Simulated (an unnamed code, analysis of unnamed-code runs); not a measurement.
# YPO4 (I4_1/amd): H_i (4-fold void), q = −1, part 2 of 2

One charge state (−1) of a hydrogen interstitial in YPO4 (I4_1/amd), run in a cell of 48 host atoms with 1 H put in.

unnamed code; plane-wave PAW DFT, LDA; relaxation and single points of a defect supercell at fixed charge in a uniform background.

So far: Set-up; Geometry, LDA.

### 3. Single point

Level of this step: plane-wave PAW DFT, LDA; single point of a charged defect supercell on the structure relaxed with LDA (unnamed code).

This run also reports how far each state near the gap is spread.

qm1.point/input.yaml reads:

```yaml
crystal:
  checkpoint: "../qm1.relax_smeared.run"
  host: checkpoint
total_charge: -1
basis:
  ecutwfc: 420
  xc_grid: 2
hamiltonian:
  xc: lda
kpoints:
  mp_grid: { grid: [1, 1, 1] }
scf:
  occupations: { method: fermi_dirac, width: 0.01 }
  max_iter: 80
output:
  forces: true
  eigenvalues: true
  charged_corrections:
    epsilon: [3.21, 3.21, 3.63]
    static_epsilon: [8.66, 8.66, 9.87]
    defect_position: [0.839241, 0.285759, 0.910759]
  eigenstates: { localisation: true }
  populations: true
  band_densities: [{ bands: [v1, v1] }, { bands: [c1, c1] }]
  write_density: true
  write_potential: true
  volumetric_format: npy
checkpoint:
  write: "../qm1.point.run"
  compress: false
  write_wavefunctions: false
  write_every: 100000
```

Started as:

```console
> dft run input.yaml --threads 4 --pin off --max-ram 7536MiB --backend cpu --events-out ev --progress --plain --runs-dir out
```

Numbers of over 12 decimals in the logs are rounded to 6 here.

What it wrote:

```text
[...]
crystal.checkpoint: the structure is that of <dir>, a `relax` run, at its step 10: its result, under lda at a charge of -1 e; 49 atoms read, 0 with a starting moment; no density is read with it (checkpoint.read); crystal.structure_sha256 for this input is
[...]
Crystal: 49 atoms, lattice volume = 553.251 Å³
Basis set: ecut = 420 eV, 10759 PW (Γ), exchange–correlation on 128×128×144 points (8 copies of the dense FFT grid, shifted against one another)
Bands: 210, of which v1, the nominal top of the filled ones, is band 161 counted from 1 (160 counted from 0)
Symmetry: 1 space group operations
[...]
k-points: 1
[...]
SCF iter   1: F=—  HF=-53615.322721 eV  |F-HF|=—  |Δ(HF+E_count)|=         —  Δρ=2.23e-2  dr2=2.65e0  ethr=1.77e-3  ⟨swp⟩=8.0  Hψ=1060  notcnv=0  defer=10
[...]
SCF iter   9: F=-53614.518728 eV  HF=-53614.518728 eV  |F-HF|=1.67e-8  |Δ(HF+E_count)|=   9.52e-8  Δρ=2.99e-6  dr2=4.42e-8  ethr=3.11e-11  ⟨swp⟩=21.0  Hψ=2150  notcnv=0
SCF 1 converged in 9 iterations: F = -53614.518728 eV  dr2 = 4.42e-8
[...]
SCF converged after 9 iterations
Free energy (F): -53614.518728 eV
[...]
Internal energy: -53614.518728 eV  (E = F + TS)
E sigma→0 (E₀):  -53614.518728 eV
Fermi energy:    11.093559 eV
[...]
--- Forces (eV/Å), atoms counted from 1 ---
  atom   1  Y     -0.00024345     0.00087360    -0.00021237
  atom   2  Y      0.00034084     0.00005656     0.00069418
  [... 5 atoms left out ...]
  atom   8  Y     -0.00000326    -0.00042677     0.00065257
  [... 6 atoms left out ...]
  atom  15  P     -0.00013178    -0.00038973     0.00020822
  [... 1 atom left out ...]
  atom  17  O      0.00015213     0.00020272     0.00007481
  [... 10 atoms left out ...]
  atom  28  O      0.00010368    -0.00020418    -0.00014891
  [... 2 atoms left out ...]
  atom  31  O     -0.00043301    -0.00021424    -0.00016860
  [... 3 atoms left out ...]
  atom  35  O      0.00051269     0.00013199    -0.00052549
  [... 4 atoms left out ...]
  atom  40  O      0.00057694     0.00014679    -0.00006551
  [... 3 atoms left out ...]
  atom  44  O     -0.00017682     0.00016364    -0.00002591
  [... 4 atoms left out ...]
  atom  49  H      0.00081012     0.00021152    -0.00012758
  max |Σ_I F_I| component: 9.20e-6 eV/Å
[...]
F Makov-Payne    = n/a  (the rows are of the electrons' constant alone; dft place-levels tells what screens the charge)
[...]
--- Band table (eV) ---
[...]
--- Löwdin populations: 49 sites ---
  site symbol       q [e]
     0      Y      9.9886
     1      Y      9.8783
  [... 5 atoms left out ...]
     7      Y      9.9886
  [... 6 atoms left out ...]
    14      P      2.8559
  [... 1 atom left out ...]
    16      O      6.7127
  [... 10 atoms left out ...]
    27      O      6.7005
  [... 2 atoms left out ...]
    30      O      6.7211
  [... 3 atoms left out ...]
    34      O      6.7005
  [... 4 atoms left out ...]
    39      O      6.7127
  [... 3 atoms left out ...]
    43      O      6.7211
  [... 4 atoms left out ...]
    48      H      1.2401
  spilling = 0.011260 (of n_electrons = 322.000000)
--- Band densities, each state counted as filled ---
  window                                       electrons  max residual (eV)  cut levels
  bands: [v1, v1]                               2.000000             1.7e-9           0
  bands: [c1, c1]                               2.000000             8.9e-5           0
```

Elapsed: 5.7 s, on 4 threads of Arm Neoverse V1, shared host; peak memory 0.68 GiB; 20 s of CPU time.

From eigenstates.tsv, first k-point; energies on the run's zero. The participation number counts the atoms that a state is spread over, of 49; bands count from 0.

| spin | band | energy (eV) | occupation | participation | largest share on | share |
| --- | --- | --- | --- | --- | --- | --- |
| both | 155 | 6.337 | 2.00 | 24.4 | O35 | 0.07 |
| both | 156 | 6.379 | 2.00 | 18.4 | O17 | 0.10 |
| both | 157 | 6.486 | 2.00 | 17.3 | O17 | 0.09 |
| both | 158 | 6.497 | 2.00 | 16.3 | O45 | 0.09 |
| both | 159 | 6.818 | 2.00 | 29.3 | O41 | 0.06 |
| both | 160 | 9.220 | 2.00 | 3.1 | H49 | 0.55 |
| both | 161 | 12.967 | 0.00 | 14.2 | Y7 | 0.14 |
| both | 162 | 13.001 | 0.00 | 13.3 | Y2 | 0.13 |
| both | 163 | 13.063 | 0.00 | 27.8 | Y2 | 0.07 |
| both | 164 | 13.160 | 0.00 | 17.3 | Y6 | 0.15 |
| both | 165 | 13.165 | 0.00 | 12.4 | Y3 | 0.18 |

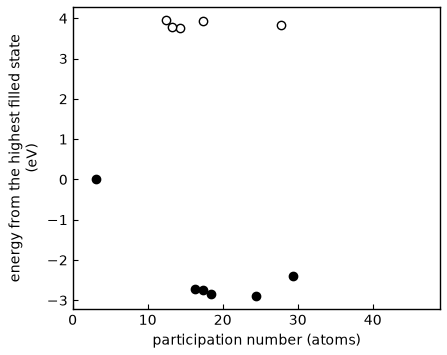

States next to the filling edge at the first k-point: energy against spread. Filled marks are occupied, open marks empty.

Under LDA at the zone centre alone, the highest filled state is spread over 3 of 49 atoms, and the lowest empty one, 3.75 eV above it, is spread over 14 of 49 atoms.

Löwdin populations of the atoms near the centre, and their excess over far atoms of the same element, which can also hold differences between inequivalent host sites (the log counts sites from 0):

| atom | distance from the centre (Å) | electrons | excess |
| --- | --- | --- | --- |
| H49 | 0.09 | 1.240 | - |
| Y8 | 2.12 | 9.989 | 0.104 |
| Y1 | 2.12 | 9.989 | 0.104 |
| O35 | 2.20 | 6.700 | -0.017 |
| O28 | 2.21 | 6.700 | -0.017 |
| O40 | 2.31 | 6.713 | -0.005 |
| O17 | 2.31 | 6.713 | -0.005 |
| O31 | 2.67 | 6.721 | 0.004 |

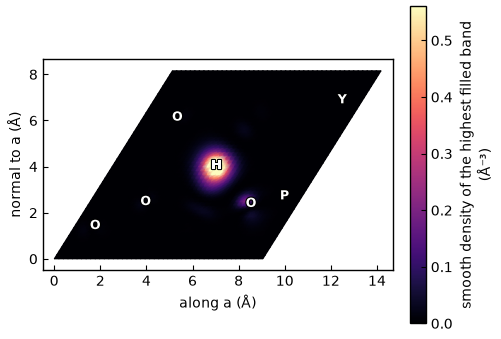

Smooth density of the highest filled band in the ac plane at fractional y = 0.286, through the centre, with atoms of Y and P and O and H within 0.45 Å of it.

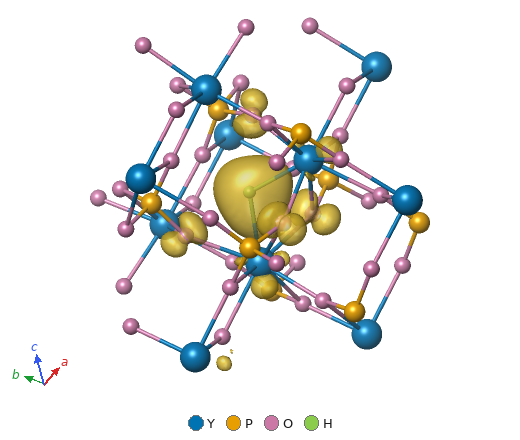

Surface of smooth density of the highest filled band = 0.036 Å⁻³, which holds about 70 % of the integral of its size. Atoms within 5.5 Å of the centre are drawn.

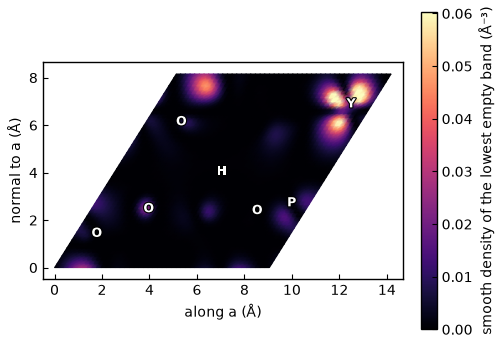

Smooth density of the lowest empty band in the ac plane at fractional y = 0.286, through the centre, with atoms of Y and P and O and H within 0.45 Å of it.

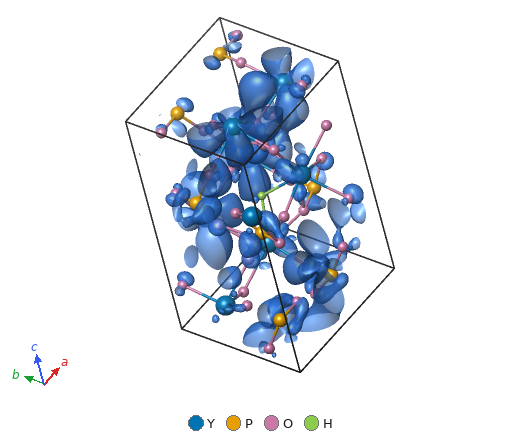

Surface of smooth density of the lowest empty band = 0.0075 Å⁻³, which holds about 70 % of the integral of its size.

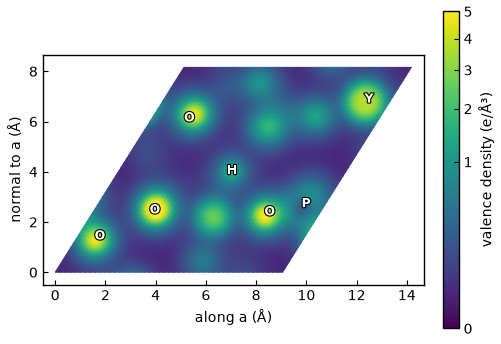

Valence density in the ac plane at fractional y = 0.286, through the centre, with atoms of Y and P and O and H within 0.45 Å of it. It is the smooth field of the valence electrons, not physical close to the nuclei. The colour scale is stretched toward low values.

### 4. Summary of results

```yaml
charge: −1
total_moment: none, the run has no spin polarisation
energy_gained_in_the_first_finished_relaxation_of_this_state_as_set_up: 2.85 eV, from the start as set up
largest_displacement_from_the_places_given_at_the_start: 0.42 Å
neighbours_of_h49: Y 2.07, Y 2.07, O 2.24, O 2.24, O 2.24, O 2.24 Å
highest_filled_state_at_the_first_k_point: spread over 3 of 49 atoms
lowest_empty_state_at_the_first_k_point: 3.75 eV above it, spread over 14 of 49 atoms
```

What this shows: At charge −1 the cell relaxes by 2.85 eV from its start (a figure that depends in part on that start) in its first finished relaxation; after the last one (LDA) atoms stand up to 0.42 Å from the places given at the start; at the first k-point the highest filled state is spread over 3 of 49 atoms and the lowest empty one lies 3.75 eV above it. The energy fell by 2.847 eV from the randomly displaced start; against the sites as typed, O40 ends farthest off, by 0.42 Å, once the mean shift is taken out. What this leaves open: sampling at the zone centre alone can move energies of charged and open-shell states by tenths of an eV or more in cells of this size; LDA makes the gap too small and tends to spread out bound carriers.

[Logs are printed without paths, hosts, clocks, repeated set-up lines and the standing remarks that a program may print on its own settings, such as how far it seeks lower states.]

[Hosts, paths, dates, database ids (printed as entryN), source tags and the programs' standing remarks are cut or masked in the printed files.]

[A defect's name tells the site on which it was built; relaxed atoms can leave that site.]

[For some hosts the program warned that the k-mesh of the response run may be too coarse for force constants and the static dielectric constant; such warnings are not shown here.]
